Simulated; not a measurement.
## BeS₄: single-point calculation

- system: BeS₄ (Im-3m, 5 atoms in the cell)
- method: DFT, PBE, plane waves, PAW, no spin polarisation

The structure was made by a generator, so it may or may not be a known phase.

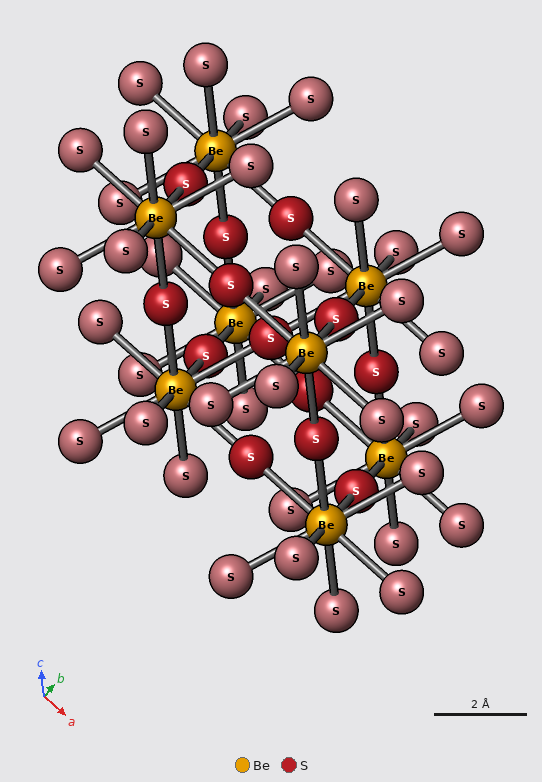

Figure 1. The structure as given in the input (ball-and-stick view of the cell of the calculation, seen slightly off an axis; neighbours outside the cell are drawn fainter). An atom can appear more than once, as a periodic image. Near neighbours in the periodic cell (some may lie outside the picture): Be has 8 S at 2.38 Å; S has 2 Be at 2.38 Å.

### Summary

- outcome: converged
- space group (tolerance 0.01 Å): Im-3m (229)
- electrons treated: 26
- free energy: −3698.1757 eV
- Fermi energy: 7.268 eV
- gap on the k-point mesh: none (metallic)
- pressure: 0.05 GPa
- largest force (length of the vector): under 0.001 eV/Å
- hardware: 1 thread of Intel Xeon (Sapphire Rapids), 32 GiB of memory available, shared host
- wall time: 6.6 s
- peak memory: 0.39 GiB

Settings chosen away from the usual ones: scf.occupations.method set to cold (from gaussian); scf.occupations.width set to 0.01 (from 0.1); scf.mixing.algorithm set to anderson; scf.mixing.beta set to 0.05; scf.eigensolver.kind set to davidson.

### The input
```yaml
crystal:
  lattice:
    - [-2.7531230612, 2.7531230612, 2.7531230612]
    - [2.7531230612, -2.7531230612, 2.7531230612]
    - [2.7531230612, 2.7531230612, -2.7531230612]
  atoms:
    - { symbol: Be, position: [0.0, 0.0, 0.0] }
    - { symbol: S, position: [0.0, 0.0, 0.5] }
    - { symbol: S, position: [0.0, 0.5, 0.0] }
    - { symbol: S, position: [0.5, 0.0, 0.0] }
    - { symbol: S, position: [0.5, 0.5, 0.5] }
basis:
  ecutwfc: 420
kpoints:
  mp_grid: { grid: [10, 10, 10] }
hamiltonian:
  xc: pbe
scf:
  occupations: { method: cold, width: 0.01 }
  mixing: { algorithm: anderson, beta: 0.05 }
  eigensolver: { kind: davidson }
output:
  forces: true
  eigenvalues: true
  stress: true
```

Run as:
```bash
dft run input.yaml --threads 1 --pin off --max-ram 2560MiB --backend cpu --events-out ev --progress --plain --runs-dir out
```

### The program's output
```
Engine: dft, x86_64-unknown-linux-gnu
Pseudopotentials: kind: paw
Pseudopotential: Be, paw, valence charge 2, recommended cutoff 420 eV (normal), Be.paw
Pseudopotential: S, paw, valence charge 6, recommended cutoff 420 eV (normal), S.paw
Functional definition: PBE
  parameter kappa = 0.804
  parameter beta = 0.06672455060314922
  exchange = pbe_x(kappa = kappa, mu = beta*pi^2/3)
  correlation = pbe_c(beta = beta)
Crystal: 5 atoms, lattice volume = 83.471 Å³
Basis set: ecut = 420 eV, 1601 PW (Γ), exchange–correlation on 64×64×64 points (8 copies of the dense FFT grid, shifted against one another)
Bands: 18, of which v1, the nominal top of the filled ones, is band 13 counted from 1 (12 counted from 0)
Symmetry: 48 space group operations
Space group: Im-3m (ITA 229), of the structure as read, at distance tolerance 4.4e-5 Å
k-points: 47 of 1000
Non-local potential: Be, projectors of the file, l = 0: 2, l = 1: 2, l = 2: 1
Non-local potential: S, projectors of the file, l = 0: 2, l = 1: 2, l = 2: 2
PAW form: soft (Blöchl's): semilocal exchange-correlation on the pseudo side does not see the compensation charge
PAW one-centre angular grid: Be, 110 points (default); XC on 64 Gauss nodes
PAW one-centre angular grid: S, 110 points (default); XC on 64 Gauss nodes
Initial density: superposition of atomic densities (neutral atoms: chi_scale 0, normalization atom), corrected by the library's trained network
Initial wavefunctions: pseudopotential atomic-orbital guess
Functional: x = pbe(κ = 0.804, μ = 0.2195149727645171), c = pbe(β = 0.06672455060314922)
SCF iter   1: F=—  HF=-3698.178857 eV  |F-HF|=—  |Δ(HF+E_count)|=         —  Δρ=2.90e-3  dr2=1.41e-2  ethr=1.77e-3  ⟨swp⟩=10.1  Hψ=4022  notcnv=0
preconditioner: auto → none  [insulator: Δε(μ)=0.029 eV  Ē_g=8.670 eV  σ=0.010 eV  W_gap=0.75  n_scr=12 (ndim 8)  ℏωp=20.7 eV  f_vac=0.000  D(μ)=9.37/eV (n_scr^D=134)  ε∞_Penn≈6.7]
SCF iter   2: F=—  HF=-3698.178495 eV  |F-HF|=—  |Δ(HF+E_count)|=   3.63e-4  S|Δr|=    0.00e0  Δρ=2.63e-3  dr2=1.13e-2  ethr=5.41e-5  ⟨swp⟩=3.9  Hψ=1905  notcnv=0  defer=33  κ⁻¹=1.0e0(r=1)
iter 3 solved again at ethr=7.89e-7 eV; its pass at ethr=4.35e-5 eV (dr2=2.05e-4 eV) is discarded
SCF iter   3: F=—  HF=-3698.175511 eV  |F-HF|=—  |Δ(HF+E_count)|=   2.98e-3  S|Δr|=    0.00e0  Δρ=7.10e-4  dr2=2.05e-4  ethr=7.89e-7  ⟨swp⟩=3.4  Hψ=4044  notcnv=0  defer=13  κ⁻¹=1.2e-4(r=2)
SCF iter   4: F=—  HF=-3698.175548 eV  |F-HF|=—  |Δ(HF+E_count)|=   3.67e-5  S|Δr|=    0.00e0  Δρ=6.75e-4  dr2=1.88e-4  ethr=7.87e-7  ⟨swp⟩=2.2  Hψ=1468  notcnv=0  defer=9  κ⁻¹=3.0e-5(r=3)
SCF iter   5: F=—  HF=-3698.175922 eV  |F-HF|=—  |Δ(HF+E_count)|=   3.74e-4  S|Δr|=    0.00e0  Δρ=3.43e-4  dr2=1.93e-4  ethr=7.24e-7  ⟨swp⟩=3.2  Hψ=2163  notcnv=0  defer=10  κ⁻¹=8.7e-7(r=4)
SCF iter   6: F=—  HF=-3698.175891 eV  |F-HF|=—  |Δ(HF+E_count)|=   3.07e-5  S|Δr|=    0.00e0  Δρ=2.05e-4  dr2=6.61e-5  ethr=7.24e-7  ⟨swp⟩=3.1  Hψ=1770  notcnv=0  defer=5  κ⁻¹=2.8e-7(r=5)
SCF iter   7: F=—  HF=-3698.175754 eV  |F-HF|=—  |Δ(HF+E_count)|=   1.37e-4  S|Δr|=    0.00e0  Δρ=2.54e-4  dr2=1.09e-4  ethr=2.54e-7  ⟨swp⟩=3.3  Hψ=2042  notcnv=0  defer=5  κ⁻¹=1.7e-8(r=6)
SCF iter   8: F=—  HF=-3698.175732 eV  |F-HF|=—  |Δ(HF+E_count)|=   2.21e-5  S|Δr|=    0.00e0  Δρ=9.54e-5  dr2=1.64e-5  ethr=2.54e-7  ⟨swp⟩=2.1  Hψ=1461  notcnv=0  defer=4  κ⁻¹=1.9e-8(r=7)
SCF iter   9: F=—  HF=-3698.175729 eV  |F-HF|=—  |Δ(HF+E_count)|=   2.48e-6  S|Δr|=    0.00e0  Δρ=4.45e-5  dr2=3.68e-6  ethr=6.33e-8  ⟨swp⟩=2.4  Hψ=1470  notcnv=0  defer=4  κ⁻¹=3.9e-8(r=7)
SCF iter  10: F=—  HF=-3698.175729 eV  |F-HF|=—  |Δ(HF+E_count)|=   4.45e-7  S|Δr|=    0.00e0  Δρ=2.47e-5  dr2=1.13e-6  ethr=1.41e-8  ⟨swp⟩=2.3  Hψ=1466  notcnv=0  defer=4  κ⁻¹=3.5e-7(r=7)
SCF iter  11: F=-3698.175729 eV  HF=-3698.175729 eV  |F-HF|=1.40e-9  |Δ(HF+E_count)|=   1.71e-7  S|Δr|=    0.00e0  Δρ=3.76e-6  dr2=6.59e-9  ethr=4.35e-9  ⟨swp⟩=3.1  Hψ=1610  notcnv=0  defer=3
the search or the solves at the SCF's close seem to have found levels that the self-consistency loop had missed (the run counts 1). By its estimate they hold under 1e-12 electrons; where the run keeps them, the occupations were computed again with them
SCF 1 converged in 11 iterations: F = -3698.175729 eV  dr2 = 6.59e-9
  Residual-converged pass: ⟨swp⟩=3.8  Hψ=2102  notcnv=0  max |occ|·‖R‖ = 6.6e-6 eV (tolerance 6.7e-6 eV)  dr2=8.22e-9  dr2_onsite=5.13e-10  max |Δocc| = 1.8e-8
  greatest PAW one-centre occupation: 0.889 electrons in one spin orbital (limit 2), on the S atom at site 4 (counted from 0), in its partial waves of l = 0
```

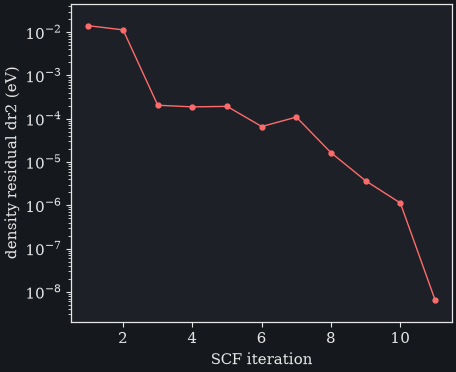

Figure 2. Convergence of the self-consistent field: density residual dr2 against the SCF iteration. The residual falls almost steadily, with no more than small rises.

```
SCF converged after 11 iterations
Stability not checked: this state was not tested for a lower state beside it, because cold or Methfessel-Paxton smearing, or corrected tetrahedra, fill the levels in a way that the test cannot read (fill_not_monotonic; see scf.lower_state_search)
Free energy (F): -3698.175729 eV
Harris-Foulkes:  -3698.175729 eV  (|F-HF|=1.40e-9)
Internal energy: -3698.175623 eV  (E = F + TS)
E sigma→0 (E₀):  -3698.175693 eV
Entropy (-TS):   -0.000105 eV (-0.021 meV/atom)
Fermi energy:    7.267962 eV
--- Per-component energies (eV) ---
  E_band       = 18.570927
  E_kinetic    = 435.689988
  E_local      = -355.385588  (includes V_loc(G=0)·N_el)
  E_nonlocal   = 121.574857
  E_hartree    = 100.747421
  E_xc         = -403.166959
  E_vxc        = -364.087953  (∫ρ·V_xc dr)
  E_paw        = -2459.795764  (= ΣΔE_a)
  E_vpaw       = -20.714445  (= ΣTr[D̂ρ^β])
  E_aug_tail   = 0.000006  (compensation charges beyond the density's cutoff)
  E_ewald      = -1137.839584
  E_smearing   = -0.000105  (= −TS)
  E_closure    = 0.000000  (closes the sum)
  Σ components = -3698.175729   (vs F -3698.175729, Δ=0.00e0)
--- Forces (eV/Å), atoms counted from 1 ---
  atom   1  Be    -0.00000000     0.00000000    -0.00000000
  atom   2  S      0.00000000    -0.00000000    -0.00000000
  atom   3  S      0.00000000    -0.00000000     0.00000000
  atom   4  S      0.00000000     0.00000000     0.00000000
  atom   5  S      0.00000000     0.00000000     0.00000000
  max |Σ_I F_I| component: 4.54e-30 eV/Å
--- Stress (GPa, compression-positive) ---
        0.051754       0.000000       0.000000
        0.000000       0.051754      -0.000000
       -0.000000      -0.000000       0.051754
  P = ⅓ Tr σ = 0.0518 GPa (0.518 kbar)
--- Band table (eV; the first three rows and the last of 47) ---
  k-point 0: bands = ["-8.7492", "-4.4755", "-4.4755", "-4.4755", "0.7918", "0.7918", "0.7918", "2.3718", "2.3718", "2.3718", "6.8475", "7.6283", "7.6283", "7.6283", "9.5896", "10.1944", "10.1944", "10.3416"]
  k-point 1: bands = ["-8.6776", "-4.6488", "-4.5412", "-4.5134", "0.8141", "0.8396", "1.0081", "2.3959", "2.3967", "2.5474", "6.9837", "7.2943", "7.4066", "7.6798", "9.3651", "9.9403", "10.0836", "10.5428"]
  k-point 2: bands = ["-8.4648", "-5.1096", "-4.6995", "-4.6083", "0.8634", "0.9361", "1.6141", "2.4983", "2.5103", "3.0508", "6.5130", "6.5542", "7.7087", "7.8271", "8.6617", "9.2451", "9.8442", "11.1119"]
  k-point 46: bands = ["-6.6293", "-6.6293", "-6.6293", "-2.4247", "-1.5970", "0.5135", "0.5135", "3.4978", "3.4978", "3.4978", "8.7017", "8.7017", "8.7017", "9.2024", "9.2024", "9.2024", "9.8849", "9.8849"]
```

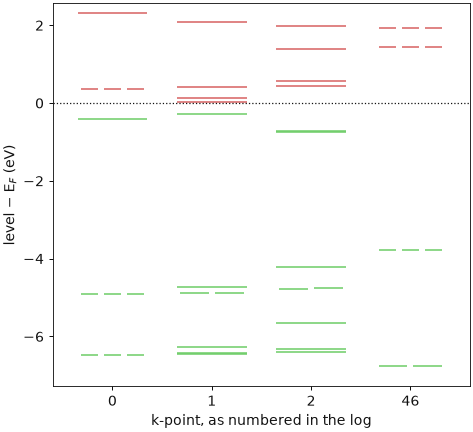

Figure 3. Kohn–Sham levels near the Fermi level (dotted) at the few k-points that the log prints; levels within 0.02 eV of each other stand side by side. The system is metallic on the full mesh.
